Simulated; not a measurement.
# Reflectivity of ZnInGaO₄

ZnInGaO₄ (space group R3m, No. 160), with a = 3.361 Å and c = 26.140 Å. The response was computed with PBE, for independent particles, on a mesh of 8 × 8 × 8 k-points, with Gaussian lines of 0.17 eV full width. The curve follows from the dielectric function for the field across the optic axis.

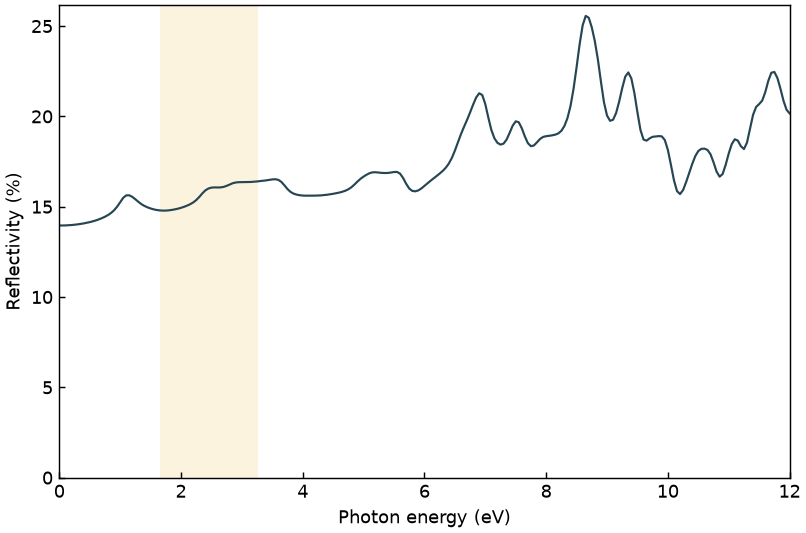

At normal incidence a surface in air reflects 14.0 % of light far below the gap, as long as the ions hold still. In the range shown reflectivity peaks at 8.7 eV with 26 %. Visible light is shaded.

Weak waves in the curves can still stem from the k-mesh. The attraction between electron and hole is left out; it would move strength to lower energies. Local fields are left out too. PBE as a rule gives too small a gap, so direct absorption probably starts at a higher energy in the real crystal. Spin–orbit coupling, sizeable for In, isn't included. The run says nothing on whether this crystal structure is the stable one.

The run (SCF and optical response, PBE, ZnInGaO4, 7 atoms, k-mesh 8×8×8, cutoff 420 eV, dense mesh 8×8×8) took 1.7 min on 4 threads of Intel Xeon at 2.50GHz (Skylake/Cascade Lake), shared host.
